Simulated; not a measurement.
## Na₃Hg: single-point calculation

- system: Na₃Hg (4 atoms in the cell)
- method: DFT, r2SCAN, plane waves, PAW, no spin polarisation

The structure derives from a Materials Project entry. Figures and captions count atoms from 1; the log counts them from 0 in places.

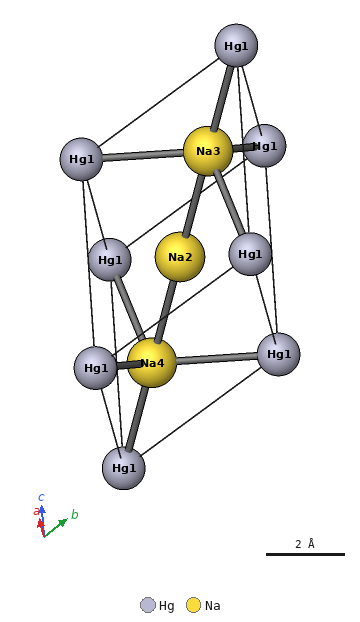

Figure 1. The input geometry (ball-and-stick view of the reduced cell, seen at an oblique angle; atoms are numbered from 1 in the order of the input). An atom can appear more than once, as a periodic image.

Key numbers:

| quantity | value |
| --- | --- |
| outcome | converged |
| space group (tolerance 0.01 Å) | R-3m (166) |
| electrons treated | 47 |
| free energy | −18294.1739 eV |
| Fermi energy | 5.413 eV |
| pressure | 0.08 GPa |
| largest force (length of the vector) | 0.006 eV/Å |
| hardware | 4 threads of Intel Xeon (Granite Rapids), 144 GiB of memory available, shared host |
| wall time | 3.1 s (CPU time 12 s) |
| peak memory | 0.81 GiB |

Remarks:

Settings chosen away from the usual ones: scf.eigensolver.kind = "davidson", basis.precision = "f64", scf.mixing.preconditioner = "none". Spin–orbit coupling is left out, which matters for Hg.

Input:
```yaml
crystal:
  lattice:
    - [2.687918756694, 1.55187061772, 4.400863977506]
    - [-2.687918756694, 1.55187061772, 4.400863977506]
    - [0.0, -3.103741235491, 4.400863977488]
  atoms:
    - { symbol: Hg, position: [0.0, 0.0, 0.0] }
    - { symbol: Na, position: [0.5, 0.5, 0.5] }
    - { symbol: Na, position: [0.25036558, 0.25036558, 0.25036558] }
    - { symbol: Na, position: [0.74963442, 0.74963442, 0.74963442] }
basis:
  ecutwfc: 500
  ecutrho_ratio: 4
  precision: f64
kpoints:
  mp_grid: { grid: [8, 8, 8] }
hamiltonian:
  xc: r2scan
scf:
  occupations: { method: gaussian, width: 0.05 }
  eigensolver: { kind: davidson }
  mixing: { preconditioner: none }
output:
  forces: true
  stress: true
```

Launched with:
```bash
dft run input.yaml --threads 4 --pin off --max-ram 9216MiB --backend cpu --events-out ev --progress --plain --runs-dir out
```

Log:
```
Engine: dft, x86_64-unknown-linux-gnu
Pseudopotentials: kind: paw
Pseudopotential: Hg, paw, valence charge 20, recommended cutoff 500 eV (meta_gga), Hg.paw
Pseudopotential: Na, paw, valence charge 9, recommended cutoff 500 eV (meta_gga), Na.paw
Functional definition: r2SCAN
  parameter k0 = 0.174
  parameter k1 = 0.065
  parameter a1 = 4.9479
  exchange = r2scan_x(k0 = k0, k1 = k1, a1 = a1)
  correlation = r2scan_c
Crystal: 4 atoms, lattice volume = 110.144 Å³
Basis set: ecut = 500 eV, 2741 PW (Γ), exchange–correlation on 160×160×160 points (64 copies of the dense FFT grid, shifted against one another)
Bands: 28, of which v1, the nominal top of the filled ones, is band 24 counted from 1 (23 counted from 0)
Symmetry: 12 space group operations
Space group: R-3m (ITA 166), of the structure as read, at distance tolerance 4.8e-5 Å
k-points: 65 of 512
Non-local potential: Hg, projectors of the file, l = 0: 3, l = 1: 2, l = 2: 2, l = 3: 1
Non-local potential: Na, projectors of the file, l = 0: 3, l = 1: 2, l = 2: 1
PAW form: soft (Blöchl's): semilocal exchange-correlation on the pseudo side does not see the compensation charge
PAW frozen core: Hg, regenerated for the run's functional (the file was generated under x = pbe(κ = 0.804, μ = 0.2195149727645171), c = pbe(β = 0.06672455060314922))
PAW frozen core: Na, regenerated for the run's functional (the file was generated under x = pbe(κ = 0.804, μ = 0.2195149727645171), c = pbe(β = 0.06672455060314922))
PAW one-centre angular grid: Hg, 590 points (default); XC on 160 Gauss nodes
PAW one-centre angular grid: Na, 302 points (default); XC on 339 of its mesh's 2595 points in the sphere
Initial density: superposition of atomic densities (neutral atoms: chi_scale 0, normalization atom), corrected by the library's trained network
Initial wavefunctions: pseudopotential atomic-orbital guess
Functional: x = r2scan, c = r2scan; τ floored in thin density (d = 2e-4 eV/Å³)
SCF iter   1: F=—  HF=-18294.183083 eV  |F-HF|=—  |Δ(HF+E_count)|=         —  Δρ=8.01e-3  dr2=4.73e-2  dr2_τ=2.82e-3  ethr=1.77e-3  ⟨swp⟩=9.2  Hψ=7258  notcnv=0
iter 2 solved again at ethr=8.36e-6 eV; its pass at ethr=1.01e-4 eV (dr2=3.93e-3 eV) is discarded
SCF iter   2: F=—  HF=-18294.173367 eV  |F-HF|=—  |Δ(HF+E_count)|=   9.72e-3  Δρ=2.59e-3  dr2=3.98e-3  dr2_τ=2.12e-3  ethr=8.36e-6  ⟨swp⟩=2.1  Hψ=8362  notcnv=0  defer=5
SCF iter   3: F=—  HF=-18294.173633 eV  |F-HF|=—  |Δ(HF+E_count)|=   2.66e-4  Δρ=8.70e-4  dr2=5.35e-4  dr2_τ=1.46e-4  ethr=8.36e-6  ⟨swp⟩=3.1  Hψ=4076  notcnv=0  defer=5
SCF iter   4: F=—  HF=-18294.173786 eV  |F-HF|=—  |Δ(HF+E_count)|=   1.53e-4  Δρ=3.98e-4  dr2=5.61e-5  dr2_τ=1.53e-5  ethr=1.14e-6  ⟨swp⟩=3.1  Hψ=3850  notcnv=0  defer=4
SCF iter   5: F=—  HF=-18294.173864 eV  |F-HF|=—  |Δ(HF+E_count)|=   7.76e-5  Δρ=7.47e-5  dr2=2.63e-6  dr2_τ=8.63e-7  ethr=1.19e-7  ⟨swp⟩=3.2  Hψ=4646  notcnv=0  defer=3
SCF iter   6: F=-18294.173868 eV  HF=-18294.173868 eV  |F-HF|=1.80e-8  |Δ(HF+E_count)|=   4.46e-6  Δρ=8.97e-6  dr2=4.90e-8  dr2_τ=2.66e-9  ethr=5.59e-9  ⟨swp⟩=3.9  Hψ=4187  notcnv=0  defer=3
SCF 1 converged in 6 iterations: F = -18294.173868 eV  dr2 = 4.90e-8
  Residual-converged pass: ⟨swp⟩=3.3  Hψ=4379  notcnv=0  max |occ|·‖R‖ = 6.7e-6 eV (tolerance 6.7e-6 eV)  dr2=4.32e-8  dr2_τ=2.95e-9  dr2_onsite=2.05e-8  max |Δocc| = 3.6e-9
  greatest PAW one-centre occupation: 1.001 electrons in one spin orbital (limit 2), on the Hg atom at site 0 (counted from 0), in its partial waves of l = 0
```

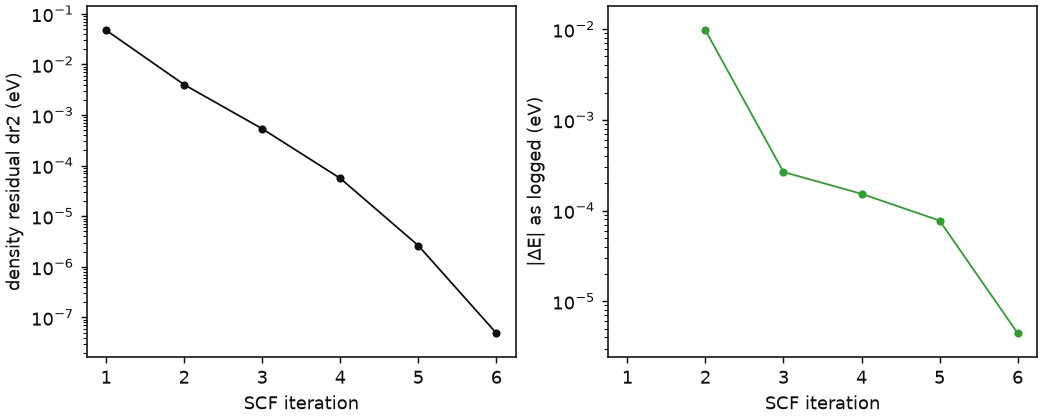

Figure 2. Convergence of the self-consistent field: density residual dr2 and size of the energy change against the SCF iteration. The residual falls at every step.

```
SCF converged after 6 iterations
Free energy (F): -18294.173868 eV
Harris-Foulkes:  -18294.173868 eV  (|F-HF|=1.80e-8)
Internal energy: -18294.169033 eV  (E = F + TS)
E sigma→0 (E₀):  -18294.171450 eV
Entropy (-TS):   -0.004835 eV (-1.209 meV/atom)
Fermi energy:    5.412868 eV
--- Per-component energies (eV) ---
  E_band       = -1256.189318
  E_kinetic    = 965.718555
  E_local      = -7333.872957  (includes V_loc(G=0)·N_el)
  E_nonlocal   = 420.381230
  E_hartree    = 2864.891412
  E_xc         = -317.127857
  E_vxc        = -454.765891  (∫ρ·V_xc dr)
  E_paw        = -10774.086033  (= ΣΔE_a)
  E_vpaw       = -619.016260  (= ΣTr[D̂ρ^β])
  E_aug_tail   = 0.000394  (compensation charges beyond the density's cutoff)
  E_vtau       = 35.573211  (kinetic-family band-sum trace: ∫τ·v_τ [+ j·A + Jᵃ·Aᵃ] dr)
  E_ewald      = -4119.846046
  E_core_change = -0.227730  (= ΣΔE_core)
  E_smearing   = -0.004835  (= −TS)
  E_closure    = 0.000000  (closes the sum)
  Σ components = -18294.173868   (vs F -18294.173868, Δ=0.00e0)
--- Forces (eV/Å), atoms counted from 1 ---
  atom   1  Hg     0.00000000    -0.00000000    -0.00000000
  atom   2  Na    -0.00000000     0.00000000     0.00000000
  atom   3  Na     0.00000000     0.00000000    -0.00643915
  atom   4  Na    -0.00000000    -0.00000000     0.00643915
  max |Σ_I F_I| component: 4.63e-18 eV/Å
--- Stress (GPa, compression-positive) ---
        0.081299       0.000000       0.000000
       -0.000000       0.081299       0.000000
        0.000000       0.000000       0.072207
  P = ⅓ Tr σ = 0.0783 GPa (0.783 kbar)
```
